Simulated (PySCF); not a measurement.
**Single-point calculation of Pt**

Pt (Fm-3m, 1 atom in the cell), computed with Kohn-Sham DFT of a periodic cell in Gaussian orbitals, revPBE, DZVP-MOLOPT-SR/GTH-PBE, no spin polarisation (PySCF 2.14.0).

The structure derives from an entry of the Crystallography Open Database. Its volume is 0.98 times that of the source entry. It belongs to a series of runs on one base structure; here: volume scaled by 0.98.

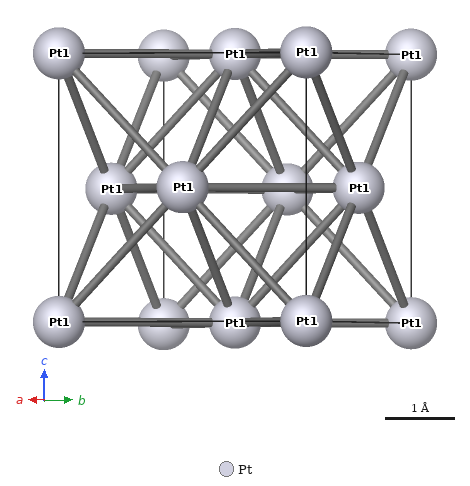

The structure (ball-and-stick view of the cell 4 times as large as that of the calculation, set on its symmetry axes, seen at an oblique angle; atoms are numbered from 1 in the order of the input). An atom can appear more than once, as a periodic image.

### The input
```python
import json
import numpy as np
from pyscf.pbc import gto, scf, dft, df
from pyscf.pbc.tools import pyscf_ase
from ase.io import read

atoms = read('Pt.xyz')
cell = pyscf_ase.cell_from_ase(atoms)
cell.basis = 'DZVP-MOLOPT-SR-GTH-q18'
cell.pseudo = 'GTH-PBE-q18'
cell.ke_cutoff = 108  # hartree
cell.exp_to_discard = 0.02
cell.precision = 1e-08
cell.max_memory = 5880  # MB
cell.verbose = 4
cell.build()

res = {}
kpts = cell.make_kpts([5, 5, 5])
mf = dft.KRKS(cell, kpts, xc='GGA_X_PBE_R,GGA_C_PBE')
mf = mf.multigrid_numint()
mf = mf.smearing(sigma=0.00183747, method='fermi')  # hartree
mf.conv_tol = 1e-07
mf.max_cycle = 60

atoms.calc = pyscf_ase.PySCF(method=mf)
print('ASE energy = %.8f eV' % atoms.get_potential_energy())
mf = atoms.calc.method_scan
res.update(converged=bool(mf.converged), e_tot=mf.e_tot, nelec=cell.nelectron, nao=cell.nao, mesh=list(map(int, cell.mesh)), a=cell.lattice_vectors().tolist(), coords=cell.atom_coords().tolist(),
           mo_energy=[np.real(x).tolist() for x in mf.mo_energy], mo_occ=[np.real(x).tolist() for x in mf.mo_occ])
res.update(e_free=mf.e_free, e_zero=mf.e_zero)
res.update(kpts=cell.get_scaled_kpts(kpts).tolist())
res['parts'] = {k: float(np.real(v)) for k, v in mf.scf_summary.items() if np.isscalar(v)}
json.dump(res, open('results.json', 'w'))
if not mf.converged:
    raise SystemExit('SCF not converged')

print('levels (eV)')
for i, kp in enumerate(res['kpts'][:40]):
    print('k %7.4f %7.4f %7.4f  ' % tuple(kp), ' '.join('%.3f' % (x * 27.211386) for x in res['mo_energy'][i][:14]))

# Mulliken populations
dm, s = np.asarray(mf.make_rdm1()), np.asarray(mf.get_ovlp())
sites = cell.aoslice_by_atom()[:, 2:]
tot = np.einsum('kij,kji->i', dm, s).real / len(kpts)
res['mulliken'] = [cell.atom_charge(i) - tot[a0:a1].sum() for i, (a0, a1) in enumerate(sites)]
print('Mulliken charges', np.round(res['mulliken'], 5))
res['done'] = True
json.dump(res, open('results.json', 'w'))
```

### File Pt.xyz
```
1
Lattice="0.0000000000 1.9477392008 1.9477392008 1.9477392008 0.0000000000 1.9477392008 1.9477392008 1.9477392008 0.0000000000" Properties=species:S:1:pos:R:3 pbc="T T T"
Pt     0.0000000000      0.0000000000      0.0000000000
```

Machine: 4 threads of AMD EPYC (Zen 5), 32 GiB of memory available, shared host.

Launch command:
```bash
OMP_NUM_THREADS=4 python -u run.py > log
```

### What the program printed
```
Discarded 0 diffused primitive functions, 0 contracted functions

PySCF version 2.14.0

[INPUT] verbose = 4
[INPUT] num. atoms = 1
[INPUT] num. electrons = 18
[INPUT] charge = 0
[INPUT] spin (= nelec alpha-beta = 2S) = 0
[INPUT] symmetry False subgroup None
[INPUT] Mole.unit = angstrom
[INPUT] Symbol           X                Y                Z      unit          X                Y                Z       unit  Magmom
[INPUT]  1 Pt     0.000000000000   0.000000000000   0.000000000000 AA    0.000000000000   0.000000000000   0.000000000000 Bohr   0.0

nuclear repulsion = -100.897782634712
number of shells = 4
number of NR pGTOs = 96
number of NR cGTOs = 26
basis = DZVP-MOLOPT-SR-GTH-q18
ecp = {}
lattice vectors  a1 [0.000000000, 3.680693652, 3.680693652]
                 a2 [3.680693652, 0.000000000, 3.680693652]
                 a3 [3.680693652, 3.680693652, 0.000000000]
dimension = 3
low_dim_ft_type = None
Cell volume = 99.7284
exp_to_discard = 0.02
rcut = 25.73945711839878 (nimgs = [7 7 7])
precision = 1e-08
pseudo = GTH-PBE-q18
ke_cutoff = 108
    = [27 27 27] mesh (19683 PWs)
Create scanner for <class 'pyscf.pbc.scf.smearing.SmearingKRKS'>
Set new lattice vectors
[[0.        1.9477392 1.9477392]
 [1.9477392 0.        1.9477392]
 [1.9477392 1.9477392 0.       ]]
New geometry
   1 Pt     0.000000000000   0.000000000000   0.000000000000 AA    0.000000000000   0.000000000000   0.000000000000 Bohr
Discarded 0 diffused primitive functions, 0 contracted functions

******** <class 'pyscf.scf.hf.SmearingKRKS_Scanner'> ********
method = SmearingKRKS_Scanner
initial guess = minao
damping factor = 0
level_shift factor = 0
DIIS = <class 'pyscf.scf.diis.CDIIS'>
diis_start_cycle = 1
diis_space = 8
diis_damp = 0
SCF conv_tol = 1e-07
SCF conv_tol_grad = None
SCF max_cycles = 60
direct_scf = True
direct_scf_tol = 1e-13

******** PBC SCF flags ********
N kpts = 125
Exchange divergence treatment (exxdiv) = ewald
    madelung (= occupied orbital energy shift) = 0.12456516374655824
    Total energy shift due to Ewald probe charge = -1/2 * Nelec*madelung = -1.12108647372
Smearing method = fermi
DF object = <pyscf.pbc.df.fft.FFTDF object>
XC functionals = GGA_X_PBE_R,GGA_C_PBE
small_rho_cutoff = 0
Uniform grid, mesh = [27 27 27]
Set gradient conv threshold to 0.000316228
nelec by numeric integration = 18.000000000000192
init E= -117.646647378378
    sigma = 0.00183747  Optimized mu = 0.844380715149  entropy = 0.569857871462
nelec by numeric integration = 18.000000000000007
    Total E(T) = -120.127702631983  Free energy = -120.128749728726  E0 = -120.128226180355
cycle= 1 E= -120.127702631983  delta_E= -2.48  |g|= 3.89  |ddm|= 48.5
    sigma = 0.00183747  Optimized mu = 0.974834259511  entropy = 0.700234676608
nelec by numeric integration = 18.000000000000025
    Total E(T) = -120.10461125596  Free energy = -120.105897916171  E0 = -120.105254586066
cycle= 2 E= -120.10461125596  delta_E= 0.0231  |g|= 4.28  |ddm|= 35.6
    sigma = 0.00183747  Optimized mu = 0.889499064787  entropy = 0.591632569337
nelec by numeric integration = 18.000000000000018
    Total E(T) = -120.195151963383  Free energy = -120.19623907048  E0 = -120.195695516931
cycle= 3 E= -120.195151963383  delta_E= -0.0905  |g|= 0.164  |ddm|= 23.9
    sigma = 0.00183747  Optimized mu = 0.893361235985  entropy = 0.586819417435
nelec by numeric integration = 18.00000000000002
    Total E(T) = -120.195321510861  Free energy = -120.196399773936  E0 = -120.195860642398
cycle= 4 E= -120.195321510861  delta_E= -0.00017  |g|= 0.0151  |ddm|= 0.713
    sigma = 0.00183747  Optimized mu = 0.892935917472  entropy = 0.586925870872
nelec by numeric integration = 18.00000000000001
    Total E(T) = -120.195322543276  Free energy = -120.196401001956  E0 = -120.195861772616
cycle= 5 E= -120.195322543276  delta_E= -1.03e-06  |g|= 0.000346  |ddm|= 0.0632
    sigma = 0.00183747  Optimized mu = 0.892926581755  entropy = 0.586949303036
nelec by numeric integration = 18.00000000000001
    Total E(T) = -120.195322500854  Free energy = -120.19640100259  E0 = -120.195861751722
cycle= 6 E= -120.195322500854  delta_E= 4.24e-08  |g|= 1.12e-05  |ddm|= 0.00188
    sigma = 0.00183747  Optimized mu = 0.892926535669  entropy = 0.586947000022
```

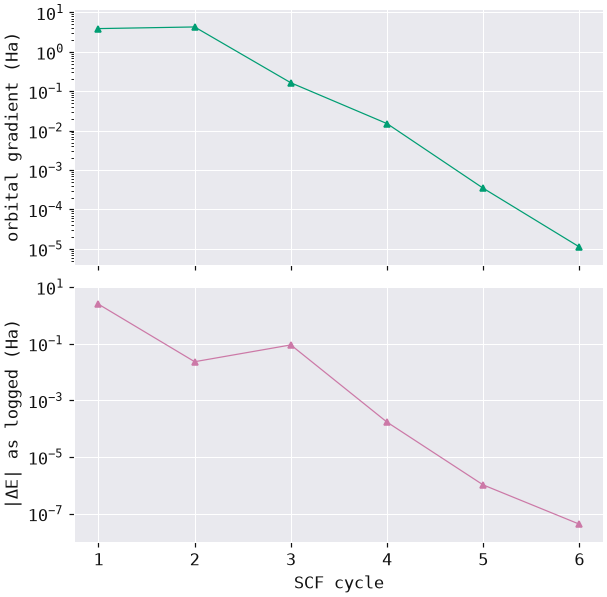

Convergence of the self-consistent field: orbital gradient and size of the energy change against the SCF cycle. The residual falls almost steadily, with no more than small rises.

```
nelec by numeric integration = 18.000000000000018
    Total E(T) = -120.195322505086  Free energy = -120.19640100259  E0 = -120.195861753838
Extra cycle  E= -120.195322505086  delta_E= -4.23e-09  |g|= 1.21e-05  |ddm|= 0.000323
converged SCF energy = -120.195322505086
ASE energy = -3270.68131848 eV
levels (eV)
k  0.0000  0.0000  0.0000   -73.913 -28.587 -28.587 -28.587 13.923 20.444 20.444 20.444 22.682 22.682 43.773 47.462 47.462 47.462
k  0.0000  0.0000  0.2000   -73.902 -28.759 -28.611 -28.611 15.389 19.998 20.837 20.837 22.631 22.631 40.880 46.609 48.578 48.578
k  0.0000  0.0000  0.4000   -73.884 -29.031 -28.651 -28.651 16.804 20.481 20.481 22.236 24.049 24.049 32.644 46.117 46.117 48.441
k  0.0000  0.0000  0.6000   -73.884 -29.031 -28.651 -28.651 16.804 20.481 20.481 22.236 24.049 24.049 32.644 46.117 46.117 48.441
k  0.0000  0.0000  0.8000   -73.902 -28.759 -28.611 -28.611 15.389 19.998 20.837 20.837 22.631 22.631 40.880 46.609 48.578 48.578
k -0.0000  0.2000  0.0000   -73.902 -28.759 -28.611 -28.611 15.389 19.998 20.837 20.837 22.631 22.631 40.880 46.609 48.578 48.578
k -0.0000  0.2000  0.2000   -73.898 -28.752 -28.651 -28.651 15.899 19.251 21.459 21.562 21.562 23.220 43.964 44.166 44.166 45.491
k -0.0000  0.2000  0.4000   -73.883 -28.950 -28.715 -28.695 17.607 19.159 20.368 21.766 24.297 24.614 35.622 41.898 41.929 46.728
k -0.0000  0.2000  0.6000   -73.877 -29.014 -28.780 -28.683 17.929 19.592 20.948 21.362 23.946 27.897 30.946 39.294 43.715 45.644
k -0.0000  0.2000  0.8000   -73.889 -28.887 -28.727 -28.632 17.335 19.446 20.467 21.668 21.893 24.795 38.067 40.060 46.591 49.619
k -0.0000  0.4000  0.0000   -73.884 -29.031 -28.651 -28.651 16.804 20.481 20.481 22.236 24.049 24.049 32.644 46.117 46.117 48.441
k -0.0000  0.4000  0.2000   -73.883 -28.950 -28.715 -28.695 17.607 19.159 20.368 21.766 24.297 24.614 35.622 41.898 41.929 46.728
k -0.0000  0.4000  0.4000   -73.874 -29.008 -28.754 -28.754 17.228 17.733 23.929 24.198 24.217 24.217 36.843 37.835 37.835 47.914
k -0.0000  0.4000  0.6000   -73.870 -28.999 -28.844 -28.747 17.632 18.282 22.004 23.391 24.444 29.936 31.309 35.035 38.703 47.159
k -0.0000  0.4000  0.8000   -73.877 -29.014 -28.780 -28.683 17.929 19.592 20.948 21.362 23.946 27.897 30.946 39.294 43.715 45.644
k -0.0000  0.6000  0.0000   -73.884 -29.031 -28.651 -28.651 16.804 20.481 20.481 22.236 24.049 24.049 32.644 46.117 46.117 48.441
k  0.0000  0.6000  0.2000   -73.877 -29.014 -28.780 -28.683 17.929 19.592 20.948 21.362 23.946 27.897 30.946 39.294 43.715 45.644
k  0.0000  0.6000  0.4000   -73.870 -28.999 -28.844 -28.747 17.632 18.282 22.004 23.391 24.444 29.936 31.309 35.035 38.703 47.159
k  0.0000  0.6000  0.6000   -73.874 -29.008 -28.754 -28.754 17.228 17.733 23.929 24.198 24.217 24.217 36.843 37.835 37.835 47.914
k  0.0000  0.6000  0.8000   -73.883 -28.950 -28.715 -28.695 17.607 19.159 20.368 21.766 24.297 24.614 35.622 41.898 41.929 46.728
k -0.0000  0.8000  0.0000   -73.902 -28.759 -28.611 -28.611 15.389 19.998 20.837 20.837 22.631 22.631 40.880 46.609 48.578 48.578
k  0.0000  0.8000  0.2000   -73.889 -28.887 -28.727 -28.632 17.335 19.446 20.467 21.668 21.893 24.795 38.067 40.060 46.591 49.619
k -0.0000  0.8000  0.4000   -73.877 -29.014 -28.780 -28.683 17.929 19.592 20.948 21.362 23.946 27.897 30.946 39.294 43.715 45.644
k -0.0000  0.8000  0.6000   -73.883 -28.950 -28.715 -28.695 17.607 19.159 20.368 21.766 24.297 24.614 35.622 41.898 41.929 46.728
k -0.0000  0.8000  0.8000   -73.898 -28.752 -28.651 -28.651 15.899 19.251 21.459 21.562 21.562 23.220 43.964 44.166 44.166 45.491
k  0.2000 -0.0000 -0.0000   -73.902 -28.759 -28.611 -28.611 15.389 19.998 20.837 20.837 22.631 22.631 40.880 46.609 48.578 48.578
k  0.2000 -0.0000  0.2000   -73.898 -28.752 -28.651 -28.651 15.899 19.251 21.459 21.562 21.562 23.220 43.964 44.166 44.166 45.491
k  0.2000 -0.0000  0.4000   -73.883 -28.950 -28.715 -28.695 17.607 19.159 20.368 21.766 24.297 24.614 35.622 41.898 41.929 46.728
k  0.2000 -0.0000  0.6000   -73.877 -29.014 -28.780 -28.683 17.929 19.592 20.948 21.362 23.946 27.897 30.946 39.294 43.715 45.644
k  0.2000 -0.0000  0.8000   -73.889 -28.887 -28.727 -28.632 17.335 19.446 20.467 21.668 21.893 24.795 38.067 40.060 46.591 49.619
k  0.2000  0.2000 -0.0000   -73.898 -28.752 -28.651 -28.651 15.899 19.251 21.459 21.562 21.562 23.220 43.964 44.166 44.166 45.491
k  0.2000  0.2000  0.2000   -73.902 -28.759 -28.611 -28.611 15.389 19.998 20.837 20.837 22.631 22.631 40.880 46.609 48.578 48.578
k  0.2000  0.2000  0.4000   -73.889 -28.887 -28.727 -28.632 17.335 19.446 20.467 21.668 21.893 24.795 38.067 40.060 46.591 49.619
k  0.2000  0.2000  0.6000   -73.877 -29.014 -28.780 -28.683 17.929 19.592 20.948 21.362 23.946 27.897 30.946 39.294 43.715 45.644
k  0.2000  0.2000  0.8000   -73.883 -28.950 -28.715 -28.695 17.607 19.159 20.368 21.766 24.297 24.614 35.622 41.898 41.929 46.728
k  0.2000  0.4000 -0.0000   -73.883 -28.950 -28.715 -28.695 17.607 19.159 20.368 21.766 24.297 24.614 35.622 41.898 41.929 46.728
k  0.2000  0.4000  0.2000   -73.889 -28.887 -28.727 -28.632 17.335 19.446 20.467 21.668 21.893 24.795 38.067 40.060 46.591 49.619
k  0.2000  0.4000  0.4000   -73.883 -28.950 -28.715 -28.695 17.607 19.159 20.368 21.766 24.297 24.614 35.622 41.898 41.929 46.728
k  0.2000  0.4000  0.6000   -73.873 -28.960 -28.848 -28.740 18.580 18.989 19.895 22.704 24.199 28.557 34.030 35.139 38.572 51.038
k  0.2000  0.4000  0.8000   -73.873 -28.960 -28.848 -28.740 18.580 18.989 19.895 22.704 24.199 28.557 34.030 35.139 38.572 51.038
Mulliken charges [0.]
```

### Results in brief

```csv
quantity,value
outcome,converged
space group (tolerance 0.01 Å),Fm-3m (225)
electrons treated,18
free energy,−3270.7107 eV
total energy,−3270.6813 eV
Fermi energy,24.298 eV
gap on the k-point mesh,none (metallic)
wall time,24 s (CPU time 88 s)
peak memory,1.1 GiB
```

Points of doubt noted for this run: coarse mesh. Spin–orbit coupling is left out, which matters for Pt. The k-point mesh is coarse for a cell of this size, so the results may not be converged.
